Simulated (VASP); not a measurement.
## VASP on V3HgN: levels and jobs varied

Aim: see what V3HgN gives as the level of theory, the job and the settings change. The steps: relaxation of the start cell, second relaxation, reference run, full relaxation (r2SCAN + D4, through ASE), changed input, total and projected DOS (vdW-DF-cx), single point with fields (LDA + U, atoms displaced), changed input and a single point (PBEsol + D3, cell strained, through ASE). The cell is invented: it takes the structure of a Materials Project entry for Mn3HgN (space group 221 there), with some of its atoms replaced by other elements, volume scaled by an estimate. It may not be a known or stable phase. Left out of this account: 1 further run (relaxation: it ended without a result to show).

Program: VASP 6.6.1. Level of theory: PBE, spin-polarised from a ferromagnetic start; plane waves and PAW (Hg, V_sv, N), in the first sound run; inputs show where later runs differ. Results are calculated unless marked as measured.

## Step 1: The starting structure

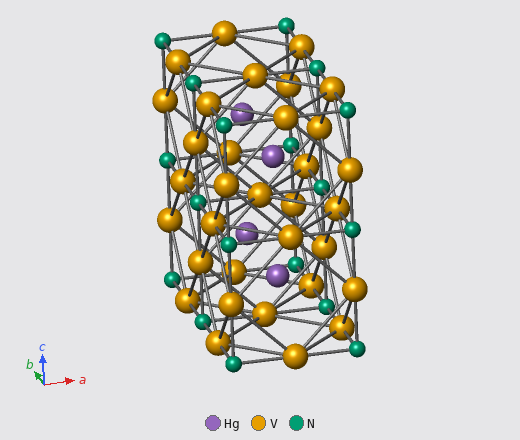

Start, viewed slightly off an axis; mercury purple, vanadium orange, nitrogen teal. 1×2×2 cells are drawn. Some periodic images of atoms are drawn too.

As a file:

```cif
data_structure
_symmetry_space_group_name_H-M 'P 1'
_symmetry_Int_Tables_number 1
_cell_length_a 3.9731
_cell_length_b 3.9731
_cell_length_c 3.9731
_cell_angle_alpha 90.000
_cell_angle_beta 90.000
_cell_angle_gamma 90.000
_cell_volume 62.72
loop_
_atom_site_label
_atom_site_type_symbol
_atom_site_fract_x
_atom_site_fract_y
_atom_site_fract_z
_atom_site_occupancy
Hg1 Hg 0.50000 0.50000 0.50000 1
V2 V 0.50000 0.00000 0.00000 1
V3 V 0.00000 0.50000 0.00000 1
V4 V 0.00000 0.00000 0.50000 1
N5 N 0.00000 0.00000 0.00000 1
```

## Step 2: Relaxation of the start cell

Properties are meant for the cell that this level of theory prefers, so cell and atoms are relaxed first (ISIF = 3) until forces and stress are small; EDIFFG sets the threshold. PBE, the usual starting point, adds the gradient of the density.

INCAR

```
SYSTEM = V3HgN
PREC = Accurate
ENCUT = 520
EDIFF = 1E-06
NELM = 100
ISMEAR = -1
SIGMA = 0.05
LREAL = .FALSE.
ALGO = Normal
GGA = PE
NBANDS = 37
ISPIN = 2
MAGMOM = 0 2 2 2 0
LMAXMIX = 4
LORBIT = 11
LWAVE = .FALSE.
LCHARG = .FALSE.
KPAR = 2
IBRION = 2
NSW = 60
ISIF = 3
EDIFFG = -0.01
```

POSCAR

```
V3HgN
1.0
    3.9731170000      0.0000000000      0.0000000000
    0.0000000000      3.9731170000      0.0000000000
    0.0000000000      0.0000000000      3.9731170000
Hg V N
1 3 1
Direct
    0.5000000000      0.5000000000      0.5000000000
    0.5000000000      0.0000000000      0.0000000000
    0.0000000000      0.5000000000      0.0000000000
    0.0000000000      0.0000000000      0.5000000000
    0.0000000000      0.0000000000      0.0000000000
```

KPOINTS

```
Automatic mesh
0
Gamma
7 7 7
0 0 0
```

PAW data sets: Hg, V_sv and N (PBE family, release 64).

On the command line:

```console
$ mpirun -np 2 vasp_std
```

Output:

```text
[banner, memory and clock lines left out]
running    2 mpi-ranks, on    1 nodes
 distrk:  each k-point on    1 cores,    2 groups
 distr:  one band on    1 cores,    1 groups

 POSCAR found type information on POSCAR HgV N
 POSCAR found :  3 types and       5 ions
 LDA part: xc-table for (Slater+PW92), standard interpolation
 POSCAR, INCAR and KPOINTS ok, starting setup
 FFT: planning ... GRIDC
 FFT: planning ... GRID_SOFT
 FFT: planning ... GRID
 WAVECAR not read
 entering main loop
       N       E                     dE             d eps       ncg     rms          rms(c)
DAV:   1     0.770381320939E+03    0.77038E+03   -0.32672E+04  2992   0.173E+03
DAV:   2     0.561217288292E+01   -0.76477E+03   -0.74342E+03  2990   0.555E+02
DAV:   3    -0.431650909312E+02   -0.48777E+02   -0.47404E+02  3701   0.145E+02
DAV:   4    -0.444368195198E+02   -0.12717E+01   -0.12648E+01  3437   0.222E+01
DAV:   5    -0.444522493057E+02   -0.15430E-01   -0.15424E-01  3335   0.262E+00    0.398E+01
DAV:   6    -0.375138444878E+02    0.69384E+01   -0.52345E+01  3852   0.477E+01    0.106E+01
DAV:   7    -0.374703952494E+02    0.43449E-01   -0.55640E+00  3257   0.168E+01    0.100E+01
DAV:   8    -0.374330526099E+02    0.37343E-01   -0.53001E-01  3266   0.471E+00    0.393E+00
DAV:   9    -0.374320514846E+02    0.10011E-02   -0.79472E-02  3362   0.175E+00    0.101E+00
DAV:  10    -0.374342905608E+02   -0.22391E-02   -0.15701E-02  3320   0.849E-01    0.580E-01
DAV:  11    -0.374384270740E+02   -0.41365E-02   -0.53834E-03  3588   0.475E-01    0.257E-01
DAV:  12    -0.374398756421E+02   -0.14486E-02   -0.15217E-03  3419   0.206E-01    0.182E-01
DAV:  13    -0.374403753127E+02   -0.49967E-03   -0.51079E-04  3600   0.114E-01    0.751E-02
DAV:  14    -0.374405223298E+02   -0.14702E-03   -0.23537E-04  3353   0.719E-02    0.289E-02
DAV:  15    -0.374405314018E+02   -0.90720E-05   -0.20356E-05  3343   0.289E-02    0.231E-02
DAV:  16    -0.374405409318E+02   -0.95301E-05   -0.17073E-05  3036   0.218E-02    0.614E-03
DAV:  17    -0.374405416500E+02   -0.71821E-06   -0.17255E-06  2003   0.820E-03
   1 F= -.37440542E+02 E0= -.37415121E+02  d E =-.374405E+02  mag=     0.0005
 curvature:   0.00 expect dE= 0.000E+00 dE for cont linesearch  0.000E+00
 trial: gam= 0.00000 g(F)=  0.000E+00 g(S)=  0.226E+00 ort = 0.000E+00 (trialstep = 0.100E+01)
 search vector abs. value=  0.226E+00
 bond charge predicted
       N       E                     dE             d eps       ncg     rms          rms(c)
DAV:   1    -0.429606239378E+02   -0.55201E+01   -0.12347E+02  3084   0.104E+02    0.222E+01
DAV:   2    -0.383837229013E+02    0.45769E+01   -0.42585E+01  3254   0.461E+01    0.632E+00
DAV:   3    -0.374623023989E+02    0.92142E+00   -0.47189E+00  3292   0.138E+01    0.429E+00
DAV:   4    -0.374188007095E+02    0.43502E-01   -0.25098E-01  3250   0.327E+00    0.265E+00
DAV:   5    -0.374024647346E+02    0.16336E-01   -0.64528E-02  3963   0.170E+00    0.643E-01
DAV:   6    -0.373971737072E+02    0.52910E-02   -0.27250E-02  3604   0.974E-01    0.948E-02
DAV:   7    -0.373972409762E+02   -0.67269E-04   -0.10770E-03  3218   0.227E-01    0.651E-02
DAV:   8    -0.373972551387E+02   -0.14162E-04   -0.10671E-04  3466   0.520E-02    0.199E-02
DAV:   9    -0.373972541963E+02    0.94238E-06   -0.10654E-05  3087   0.259E-02    0.692E-03
DAV:  10    -0.373972541073E+02    0.88994E-07   -0.42758E-06  2908   0.130E-02
   2 F= -.37397254E+02 E0= -.37367466E+02  d E =0.432875E-01  mag=     0.0002
 trial-energy change:    0.043288  1 .order    0.034705   -0.225580    0.294990
 step:   0.4094(harm=  0.4333)  dis= 0.00000  next Energy=   -37.486131 (dE=-0.456E-01)
 bond charge predicted
       N       E                     dE             d eps       ncg     rms          rms(c)
DAV:   1    -0.393164976095E+02   -0.19192E+01   -0.40797E+01  3062   0.576E+01    0.137E+01
DAV:   2    -0.376476671732E+02    0.16688E+01   -0.10110E+01  3190   0.242E+01    0.314E+00
DAV:   3    -0.375092709910E+02    0.13840E+00   -0.75566E-01  3238   0.591E+00    0.188E+00
DAV:   4    -0.374907367471E+02    0.18534E-01   -0.76595E-02  3252   0.215E+00    0.110E+00
DAV:   5    -0.374858415605E+02    0.48952E-02   -0.11106E-02  3724   0.713E-01    0.268E-01
DAV:   6    -0.374852777956E+02    0.56376E-03   -0.25037E-03  3912   0.287E-01    0.721E-02
DAV:   7    -0.374853005193E+02   -0.22724E-04   -0.28724E-04  3388   0.788E-02    0.403E-02
DAV:   8    -0.374852956910E+02    0.48282E-05   -0.39658E-05  3185   0.296E-02    0.795E-03
DAV:   9    -0.374852953437E+02    0.34730E-06   -0.21037E-06  2484   0.937E-03
   3 F= -.37485295E+02 E0= -.37458157E+02  d E =-.447537E-01  mag=     0.0000
 curvature:  -0.22 expect dE=-0.451E-05 dE for cont linesearch -0.451E-05
 trial: gam= 0.00000 g(F)=  0.240E-65 g(S)=  0.208E-04 ort =-0.217E-02 (trialstep = 0.882E+00)
 search vector abs. value=  0.208E-04
 reached required accuracy - stopping structural energy minimisation
```

The job ended after 76 s (2 MPI ranks of Intel Xeon 6975P-C (Granite Rapids), shared host; peak memory 0.45 GiB).

Lines that name or quote the potential files are left out of all logs, and their timing lines are given in words.

From OUTCAR (step 2):

```text
ion  position               nearest neighbor table
   1  0.500  0.500  0.500-   2 2.81   3 2.81   4 2.81   2 2.81   3 2.81   2 2.81   4 2.81   2 2.81
                             3 2.81   4 2.81   3 2.81   4 2.81
   2  0.500  0.000  0.000-   5 1.99   5 1.99   4 2.81   1 2.81   1 2.81   4 2.81   1 2.81   3 2.81
                             1 2.81   3 2.81   4 2.81   3 2.81   4 2.81   3 2.81
   3  0.000  0.500  0.000-   5 1.99   5 1.99   4 2.81   1 2.81   1 2.81   4 2.81   2 2.81   4 2.81
                             2 2.81   4 2.81   1 2.81   2 2.81   1 2.81   2 2.81
   4  0.000  0.000  0.500-   5 1.99   5 1.99   3 2.81   1 2.81   2 2.81   3 2.81   2 2.81   1 2.81
                             3 2.81   3 2.81   1 2.81   2 2.81   2 2.81   1 2.81
   5  0.000  0.000  0.000-   2 1.99   3 1.99   4 1.99   4 1.99   3 1.99   2 1.99

  LATTYP: Found a simple cubic cell.
 ALAT       =     3.9731170000

 Subroutine GETGRP returns: Found 48 space group operations
 (whereof 48 operations were pure point group operations)

The static configuration has the point symmetry O_h .

 Found     20 irreducible k-points:

   k-points           NKPTS =     20   k-points in BZ     NKDIM =     20   number of bands    NBANDS=     37

   dimension x,y,z NGX =    30 NGY =   30 NGZ =   30
   dimension x,y,z NGXF=    60 NGYF=   60 NGZF=   60

   ENCUT  =  520.0 eV  38.22 Ry    6.18 a.u.   7.39  7.39  7.39*2*pi/ulx,y,z

   NELECT =      56.0000    total number of electrons

 k-points in reciprocal lattice and weights: Automatic mesh
   0.00000000  0.00000000  0.00000000       0.003
   0.14285714  0.00000000  0.00000000       0.017
   0.28571429  0.00000000  0.00000000       0.017
   0.42857143  0.00000000  0.00000000       0.017
   0.14285714  0.14285714  0.00000000       0.035
   0.28571429  0.14285714  0.00000000       0.070
   0.42857143  0.14285714  0.00000000       0.070
   0.28571429  0.28571429  0.00000000       0.035
   0.42857143  0.28571429  0.00000000       0.070
[...]
0.42857143  0.42857143  0.28571429       0.070
   0.42857143  0.42857143  0.42857143       0.023

 average (electrostatic) potential at core
       1 -35.5045       2 -71.9663       3 -71.9663       4 -71.9663       5 -61.1285

 E-fermi :   8.8025

 spin component 1
 k-point     1 :       0.0000    0.0000    0.0000
  band No.  band energies     occupation
    ...
     23       6.9617      1.00000
     24       6.9617      1.00000
     25       6.9617      1.00000
     26       7.7437      1.00000
     27       7.7437      1.00000
     28       9.8615      0.00000
     29       9.8615      0.00000
     30       9.8615      0.00000
     31       9.9235      0.00000
     32       9.9235      0.00000
    ...

 k-point     2 :       0.1429    0.0000    0.0000
  band No.  band energies     occupation
    ...
     23       6.9470      1.00000
     24       7.0226      1.00000
     25       7.0226      1.00000
     26       7.4841      1.00000
     27       7.8489      1.00000
     28       9.5635      0.00000
     29       9.5635      0.00000
     30       9.5996      0.00000
     31       9.8198      0.00000
     32       9.9078      0.00000
    ...

 k-point     3 :       0.2857    0.0000    0.0000
  band No.  band energies     occupation
    ...
     23       6.4412      1.00000
     24       6.9126      1.00000
     25       7.0433      1.00000
     26       7.0433      1.00000
     27       8.1489      1.00000
     28       8.9750      0.03078
     29       9.3144      0.00004
     30       9.3144      0.00004
     31       9.7290      0.00000
     32       9.8505      0.00000
    ...

 k-point     4 :       0.4286    0.0000    0.0000
  band No.  band energies     occupation
    ...
     24       6.8836      1.00000
     25       6.9529      1.00000
     26       6.9529      1.00000
     27       8.5349      0.99529
     28       8.7138      0.85503
     29       9.3891      0.00001
     30       9.3891      0.00001
     31       9.6589      0.00000
     32       9.6644      0.00000
     33      10.0836      0.00000
    ...

 k-point     5 :       0.1429    0.1429    0.0000
  band No.  band energies     occupation
    ...
     23       6.9149      1.00000
     24       6.9691      1.00000
     25       7.1622      1.00000
     26       7.4573      1.00000
     27       7.7620      1.00000
     28       9.2289      0.00020
     29       9.2744      0.00008
     30       9.4801      0.00000
     31       9.8596      0.00000
     32      10.0427      0.00000
    ...

 k-point     6 :       0.2857    0.1429    0.0000
  band No.  band energies     occupation
    ...
     23       6.3773      1.00000
     24       6.9074      1.00000
     25       7.0611      1.00000
     26       7.2831      1.00000
     27       8.0039      1.00000
     28       8.9545      0.04565
     29       9.0295      0.01056
     30       9.2790      0.00007
     31       9.8228      0.00000
     32       9.9557      0.00000
    ...

  Total       -0.0268379     -0.0268379     -0.0268379      0.0000000     -0.0000000      0.0000000
  in kB       -0.6634010     -0.6634010     -0.6634010      0.0000000     -0.0000000      0.0000000
  external PRESSURE =      -0.6634010 kB  Pullay stress =       0.0000000 kB

  energy-cutoff  :      520.00
  volume of cell :       64.82
      direct lattice vectors                 reciprocal lattice vectors
     4.016931169 -0.000000000  0.000000000     0.248946262  0.000000000  0.000000000
    -0.000000000  4.016931169 -0.000000000     0.000000000  0.248946262  0.000000000
    -0.000000000 -0.000000000  4.016931169    -0.000000000  0.000000000  0.248946262

 POSITION                                       TOTAL-FORCE (eV/Angst)
 -----------------------------------------------------------------------------------
      2.00847      2.00847      2.00847         0.000000      0.000000      0.000000
      2.00847     -0.00000      0.00000        -0.000000     -0.000000      0.000000
     -0.00000      2.00847     -0.00000        -0.000000     -0.000000      0.000000
     -0.00000     -0.00000      2.00847        -0.000000     -0.000000      0.000000
      0.00000      0.00000      0.00000        -0.000000      0.000000      0.000000
 -----------------------------------------------------------------------------------
    total drift:                                0.000000     -0.000000      0.000000

  FREE ENERGIE OF THE ION-ELECTRON SYSTEM (eV)
  ---------------------------------------------------
  free  energy   TOTEN  =       -37.4852953437 eV

  energy  without entropy=      -37.4310192601  energy(sigma->0) =      -37.45815730

 reached required accuracy - stopping structural energy minimisation

 total charge
# of ion       s       p       d       tot
------------------------------------------
    1        0.846   0.720   9.198  10.763
    2        2.239   6.219   3.104  11.562
    3        2.239   6.219   3.104  11.562
    4        2.239   6.219   3.104  11.562
    5        1.255   2.524   0.000   3.780
--------------------------------------------------
tot          8.817  21.900  18.510  49.228

 magnetization (x)
# of ion       s       p       d       tot
------------------------------------------
    1       -0.000  -0.000   0.000   0.000
    2        0.000   0.000   0.000   0.000
    3        0.000   0.000   0.000   0.000
    4        0.000   0.000   0.000   0.000
    5        0.000   0.000   0.000   0.000
--------------------------------------------------
tot          0.000   0.000   0.000   0.000

[... 5 further parts left out ...]
```

The moments of the start collapse, so the state is non-magnetic; other starts or orders were not tried. LASPH is off, so gradient terms of the non-spherical density inside the spheres are left out; for open d or f shells this can shift gaps and moments. The run keeps the 48 symmetry operations of its start, so it cannot find a distortion of lower symmetry.

Step by step:

```
step  energy less that of the first step (eV)  largest force (eV/Å)  pressure (GPa)  volume (Å³)
   1                                   0.0000                0.0000            7.13        62.72
   2                                   0.0433                0.0000           -8.61        67.92
   3                                  -0.0448                0.0000           -0.07        64.82
```

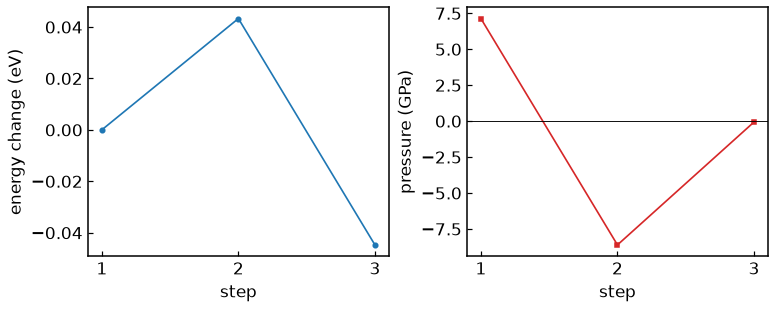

Energy and pressure along the relaxation.

```
conventional cell, symmetrised  before  after  change
                         a (Å)   3.973  4.017  +1.1 %
                         b (Å)   3.973  4.017  +1.1 %
                         c (Å)   3.973  4.017  +1.1 %
              volume (Å³/atom)   12.54  12.96  +3.3 %
```

The relaxed structure:

```
Hg V N
1.0
     4.01693    0.00000    0.00000
     0.00000    4.01693    0.00000
     0.00000    0.00000    4.01693
Hg V N
1 3 1
Direct
  0.50000 0.50000 0.50000
  0.50000 0.00000 0.00000
  0.00000 0.50000 0.00000
  0.00000 0.00000 0.50000
  0.00000 0.00000 0.00000
```

Numbers from this step:

```
electrons                       : 56
bands                           : 37
irreducible k-points            : 20
symmetry operations             : 48
free energy (TOTEN)             : -37.49 eV
energy at zero smearing         : -37.46 eV
Fermi energy                    : 8.803 eV
pressure                        : -0.06634 GPa
metallic                        : yes
SCF cycles over all ionic steps : 36
```

The spin moment in the PAW sphere vanishes on all atoms.

It ends with forces that vanish by symmetry and a pressure of -0.07 GPa.

[end of part 1 of 5]

[Lines on the potential files, build, host, timing and source positions are cut from VASP's logs without a mark.]

[Logs are printed without paths, hosts, clocks, repeated set-up lines and the standing remarks that a program may print on its own settings, such as how far it seeks lower states.]

[Hosts, paths, dates, database ids (printed as entryN), source tags and the programs' standing remarks are cut or masked in the printed files.]

[A measured line is paired with the nearest computed mode of its activity, which favours agreement.]

[In band tables of VASP the shares of atoms and orbitals are scaled to a sum of 1 inside the atoms' spheres.]
